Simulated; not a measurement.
**GeH3F (singlet): B2PLYP, RPA-PBE over vertical spin and charge gaps and displaced geometries, cc-pVDZ**

Aim: run GeH3F (singlet) with these functionals over vertical spin and charge gaps and displaced geometries, and hold them against the top wave-function level at the same points.

Method: cc-pVDZ, all electrons in the functionals, frozen cores in the correlation of double hybrids and RPA; program: unnamed code, Gaussian basis.

Plan: B2PLYP, RPA-PBE, at charge 0, singlet; charge 0, triplet; charge 1, doublet; displaced geometry v1; displaced geometry v2.

23 further runs of the same task are left out: 5 for a known fault of the program, 8 that didn't finish, 10 set aside as unsound or not needed.

## (1) What is computed

The geometry is a PBE0/def2-TZVP stationary point (not a proven minimum). No spin-orbit coupling is included. The filled d shell of Ge may be among the frozen orbitals whatever the setting's name suggests; the logs give the count.

5 atoms, charge 0, spin multiplicity 1.

Atoms are counted from 1 here; the program's logs count them from 0.

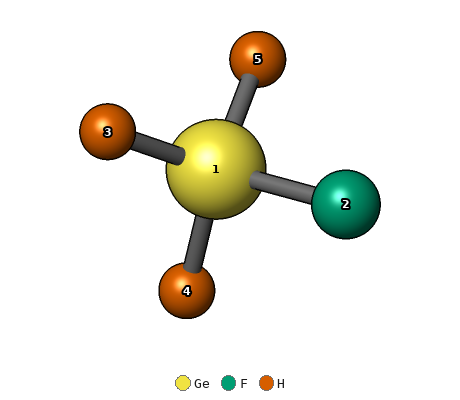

The geometry (germanium yellow, fluorine teal, hydrogen orange); atoms are numbered from 1 in the order of the file.

Coordinates:

```mol
FGeH3
  3D, bonds by distance, orders not assigned

  5  4  0  0  0  0  0  0  0  0999 V2000
   -0.3359   -0.0024    0.0015 Ge  0  0
    1.4060    0.0101   -0.0065 F   0  0
   -0.7753    1.4665    0.0045 H   0  0
   -0.7537   -0.7422    1.2778 H   0  0
   -0.7654   -0.7406   -1.2717 H   0  0
  1  2  8  0
  1  3  8  0
  1  4  8  0
  1  5  8  0
M  END
```

No dispersion term is added.

The geometry shown and the zero of energy belong to the point charge 0, singlet. The yardstick, RCCSDT(Q), and other wave-function levels (R restricted, U unrestricted, valence and pair active spaces) come from earlier runs.

## (2) B2PLYP, charge 0, singlet

Contents of in.yaml:

```yaml
crystal:
  periodic: [false, false, false]
  atoms:
    - {symbol: Ge, position_ang: [-0.335893, -0.002403, 0.001544]}
    - {symbol: F, position_ang: [1.406007, 0.010057, -0.006463]}
    - {symbol: H, position_ang: [-0.775318, 1.466462, 0.004484]}
    - {symbol: H, position_ang: [-0.753666, -0.742234, 1.277782]}
    - {symbol: H, position_ang: [-0.765397, -0.740640, -1.271719]}
basis:
  gaussian: {orbitals: cc-pVDZ}
hamiltonian: {xc: {name: B2PLYP}}
correlation: {electrons: outside_noble_gas}
```

Run with:

```sh
dft run in.yaml --threads 1 --pin off --events-out ev --progress --plain --max-ram 2393MiB
```

Standard output:

```text
Functional definition: B2PLYP
  name "B2PLYP"
  cite "Grimme, J. Chem. Phys. 124, 034108 (2006) doi:10.1063/1.2148954"
  cite "Becke, Phys. Rev. A 38, 3098 (1988) doi:10.1103/PhysRevA.38.3098"
  cite "Lee, Yang & Parr, Phys. Rev. B 37, 785 (1988) doi:10.1103/PhysRevB.37.785"
  parameter a = 0.53
  parameter c = 0.27
  exchange = (1 - a)*b88_x + a*exact_x
  correlation = (1 - c)*lyp_c + c*(mp2_os + mp2_ss)
584 factors; integrals over basis functions are off by at most 9.2e-4 eV
mean field evaluation 1: about -59266.1719 eV, gradient 2.9e1 eV
mean field evaluation 2: about -59266.2223 eV, gradient 2.9e1 eV
mean field evaluation 4: about -59267.5658 eV, gradient 7.8e-1 eV
mean field evaluation 8: about -59267.5714 eV, gradient 3.3e-2 eV
mean field evaluation 16: about -59267.5714 eV, gradient 1.5e-6 eV
mean field -59267.57144529 eV, -2178.0430776117 hartree, gradient 1.5e-6 eV, S^2 0.000000; 0 other end points of the search recorded, 0 dependent functions left out
15 core orbitals not correlated: weight in the atoms' cores, before any rotation towards them, 0.943 or more for the frozen orbitals, at most 0.055 for the correlated occupied ones
reference -59267.57157372 eV, -2178.0430823312 hartree; 7, 7 occupied and 34, 34 virtual orbitals, 584 factors
second order -9.61098421 eV of doubles, -0.00000000 eV of singles
Total energy: -59270.16653945 eV, -2178.1384455631 hartree
```

Run time: 1.6 s. Hardware: 1 thread of Arm Neoverse V2, shared host.

## (3) B2PLYP, charge 0, triplet

in.yaml: that of step 2 with these lines changed.

```diff
@@ -10,2 +10,3 @@
   gaussian: {orbitals: cc-pVDZ}
+magnetization: {spin_polarized: true, initial_magnetization: 2}
 hamiltonian: {xc: {name: B2PLYP}}
```

Same command.

Standard output:

```text
Functional definition: B2PLYP
  name "B2PLYP"
  cite "Grimme, J. Chem. Phys. 124, 034108 (2006) doi:10.1063/1.2148954"
  cite "Becke, Phys. Rev. A 38, 3098 (1988) doi:10.1103/PhysRevA.38.3098"
  cite "Lee, Yang & Parr, Phys. Rev. B 37, 785 (1988) doi:10.1103/PhysRevB.37.785"
  parameter a = 0.53
  parameter c = 0.27
  exchange = (1 - a)*b88_x + a*exact_x
  correlation = (1 - c)*lyp_c + c*(mp2_os + mp2_ss)
584 factors; integrals over basis functions are off by at most 9.2e-4 eV
mean field evaluation 1: about -59257.6206 eV, gradient 2.1e1 eV
mean field evaluation 2: about -59257.6212 eV, gradient 2.1e1 eV
mean field evaluation 4: about -59259.5431 eV, gradient 1.5e0 eV
mean field evaluation 8: about -59259.5964 eV, gradient 2.8e-1 eV
mean field evaluation 16: about -59259.5993 eV, gradient 1.8e-2 eV
mean field evaluation 32: about -59259.5993 eV, gradient 2.5e-4 eV
mean field evaluation 64: about -59259.5992 eV, gradient 8.9e-2 eV
mean field evaluation 96: about -59259.5977 eV, gradient 3.1e-5 eV
mean field evaluation 128: about -59258.9345 eV, gradient 3.8e0 eV
mean field -59259.59933644 eV, -2177.7501080149 hartree, gradient 5.2e-8 eV, S^2 2.023129; 13 other end points of the search recorded, 0 dependent functions left out
15 core orbitals not correlated: weight in the atoms' cores, before any rotation towards them, 0.821 or more for the frozen orbitals, at most 0.182 for the correlated occupied ones
reference -59259.59947229 eV, -2177.7501130073 hartree; 8, 6 occupied and 33, 35 virtual orbitals, 584 factors
second order -10.45616736 eV of doubles, -0.00000000 eV of singles
Total energy: -59262.42263747 eV, -2177.8538624144 hartree
```

Wall time 20 s (1 thread of Arm Neoverse V2, shared host).

From the report: ⟨S²⟩ of the determinant 2.023 (pure triplet: 2.00).

From charge 0, singlet: +178.6 kcal/mol.

## (4) B2PLYP, charge 1, doublet

in.yaml: that of step 3 with these lines changed.

```diff
@@ -10,3 +10,4 @@
   gaussian: {orbitals: cc-pVDZ}
-magnetization: {spin_polarized: true, initial_magnetization: 2}
+total_charge: 1
+magnetization: {spin_polarized: true, initial_magnetization: 1}
 hamiltonian: {xc: {name: B2PLYP}}
```

Launched as before.

Standard output:

```text
Functional definition: B2PLYP
  name "B2PLYP"
  cite "Grimme, J. Chem. Phys. 124, 034108 (2006) doi:10.1063/1.2148954"
  cite "Becke, Phys. Rev. A 38, 3098 (1988) doi:10.1103/PhysRevA.38.3098"
  cite "Lee, Yang & Parr, Phys. Rev. B 37, 785 (1988) doi:10.1103/PhysRevB.37.785"
  parameter a = 0.53
  parameter c = 0.27
  exchange = (1 - a)*b88_x + a*exact_x
  correlation = (1 - c)*lyp_c + c*(mp2_os + mp2_ss)
584 factors; integrals over basis functions are off by at most 9.2e-4 eV
mean field evaluation 1: about -59246.0838 eV, gradient 5.1e1 eV
mean field evaluation 2: about -59246.0819 eV, gradient 5.1e1 eV
mean field evaluation 4: about -59255.0638 eV, gradient 5.4e0 eV
mean field evaluation 8: about -59255.3008 eV, gradient 3.5e-1 eV
mean field evaluation 16: about -59255.3014 eV, gradient 1.3e-3 eV
mean field evaluation 32: about -59255.3080 eV, gradient 1.2e-3 eV
mean field evaluation 64: about -59255.3075 eV, gradient 7.0e-2 eV
mean field evaluation 96: about -59232.3749 eV, gradient 1.9e1 eV
mean field evaluation 128: about -59255.3080 eV, gradient 2.6e-5 eV
mean field -59255.30804091 eV, -2177.5924058129 hartree, gradient 3.0e-6 eV, S^2 0.779252; 8 other end points of the search recorded, 0 dependent functions left out
15 core orbitals not correlated: weight in the atoms' cores, before any rotation towards them, 0.934 or more for the frozen orbitals, at most 0.069 for the correlated occupied ones
reference -59255.30815868 eV, -2177.5924101410 hartree; 7, 6 occupied and 34, 35 virtual orbitals, 584 factors
second order -9.89134836 eV of doubles, -0.00000000 eV of singles
Total energy: -59257.97882274 eV, -2177.6905552348 hartree
```

Wall time 13 s (1 thread of Arm Neoverse V2, shared host).

From the report: ⟨S²⟩ of the determinant 0.779 (pure doublet: 0.75).

From charge 0, singlet: +281.1 kcal/mol.

## (5) B2PLYP, displaced geometry v1

Contents of in.yaml:

```yaml
crystal:
  periodic: [false, false, false]
  atoms:
    - {symbol: Ge, position_ang: [-0.334592, 0.000624, 0.005413]}
    - {symbol: F, position_ang: [1.406475, -0.003059, -0.013747]}
    - {symbol: H, position_ang: [-0.726886, 1.512656, -0.045413]}
    - {symbol: H, position_ang: [-0.808011, -0.758854, 1.257688]}
    - {symbol: H, position_ang: [-0.862126, -0.741081, -1.343303]}
basis:
  gaussian: {orbitals: cc-pVDZ}
hamiltonian: {xc: {name: B2PLYP}}
correlation: {electrons: outside_noble_gas}
```

The command is unchanged.

Standard output:

```text
Functional definition: B2PLYP
  name "B2PLYP"
  cite "Grimme, J. Chem. Phys. 124, 034108 (2006) doi:10.1063/1.2148954"
  cite "Becke, Phys. Rev. A 38, 3098 (1988) doi:10.1103/PhysRevA.38.3098"
  cite "Lee, Yang & Parr, Phys. Rev. B 37, 785 (1988) doi:10.1103/PhysRevB.37.785"
  parameter a = 0.53
  parameter c = 0.27
  exchange = (1 - a)*b88_x + a*exact_x
  correlation = (1 - c)*lyp_c + c*(mp2_os + mp2_ss)
584 factors; integrals over basis functions are off by at most 9.3e-4 eV
mean field evaluation 1: about -59266.0815 eV, gradient 2.9e1 eV
mean field evaluation 2: about -59266.1301 eV, gradient 2.9e1 eV
mean field evaluation 4: about -59267.4767 eV, gradient 8.3e-1 eV
mean field evaluation 8: about -59267.4827 eV, gradient 3.5e-2 eV
mean field evaluation 16: about -59267.4827 eV, gradient 2.5e-6 eV
mean field -59267.48265622 eV, -2178.0398146736 hartree, gradient 2.5e-6 eV, S^2 0.000000; 0 other end points of the search recorded, 0 dependent functions left out
15 core orbitals not correlated: weight in the atoms' cores, before any rotation towards them, 0.942 or more for the frozen orbitals, at most 0.056 for the correlated occupied ones
reference -59267.48278569 eV, -2178.0398194315 hartree; 7, 7 occupied and 34, 34 virtual orbitals, 584 factors
second order -9.65541737 eV of doubles, -0.00000000 eV of singles
Total energy: -59270.08974838 eV, -2178.1356235432 hartree
```

Wall time 1.6 s (1 thread of Arm Neoverse V2, shared host).

From charge 0, singlet: +1.8 kcal/mol.

## (6) B2PLYP, displaced geometry v2

Contents of in.yaml:

```yaml
crystal:
  periodic: [false, false, false]
  atoms:
    - {symbol: Ge, position_ang: [-0.300657, -0.001934, -0.000184]}
    - {symbol: F, position_ang: [1.276369, 0.018899, 0.003402]}
    - {symbol: H, position_ang: [-0.828336, 1.442881, 0.006169]}
    - {symbol: H, position_ang: [-0.723575, -0.821085, 1.297681]}
    - {symbol: H, position_ang: [-0.838365, -0.838624, -1.354703]}
basis:
  gaussian: {orbitals: cc-pVDZ}
hamiltonian: {xc: {name: B2PLYP}}
correlation: {electrons: outside_noble_gas}
```

Same command.

Standard output:

```text
Functional definition: B2PLYP
  name "B2PLYP"
  cite "Grimme, J. Chem. Phys. 124, 034108 (2006) doi:10.1063/1.2148954"
  cite "Becke, Phys. Rev. A 38, 3098 (1988) doi:10.1103/PhysRevA.38.3098"
  cite "Lee, Yang & Parr, Phys. Rev. B 37, 785 (1988) doi:10.1103/PhysRevB.37.785"
  parameter a = 0.53
  parameter c = 0.27
  exchange = (1 - a)*b88_x + a*exact_x
  correlation = (1 - c)*lyp_c + c*(mp2_os + mp2_ss)
587 factors; integrals over basis functions are off by at most 9.1e-4 eV
mean field evaluation 1: about -59265.5895 eV, gradient 2.7e1 eV
mean field evaluation 2: about -59265.6478 eV, gradient 2.7e1 eV
mean field evaluation 4: about -59266.7663 eV, gradient 9.3e-1 eV
mean field evaluation 8: about -59266.7718 eV, gradient 5.9e-3 eV
mean field -59266.77183391 eV, -2178.0136924354 hartree, gradient 2.1e-6 eV, S^2 0.000000; 0 other end points of the search recorded, 0 dependent functions left out
15 core orbitals not correlated: weight in the atoms' cores, before any rotation towards them, 0.777 or more for the frozen orbitals, at most 0.220 for the correlated occupied ones
reference -59266.77196476 eV, -2178.0136972439 hartree; 7, 7 occupied and 34, 34 virtual orbitals, 587 factors
second order -9.48934887 eV of doubles, -0.00000000 eV of singles
Total energy: -59269.33408895 eV, -2178.1078535714 hartree
```

Wall time 1.6 s (1 thread of Arm Neoverse V2, shared host).

From charge 0, singlet: +19.2 kcal/mol.

(Continued in part 2 of 2.)
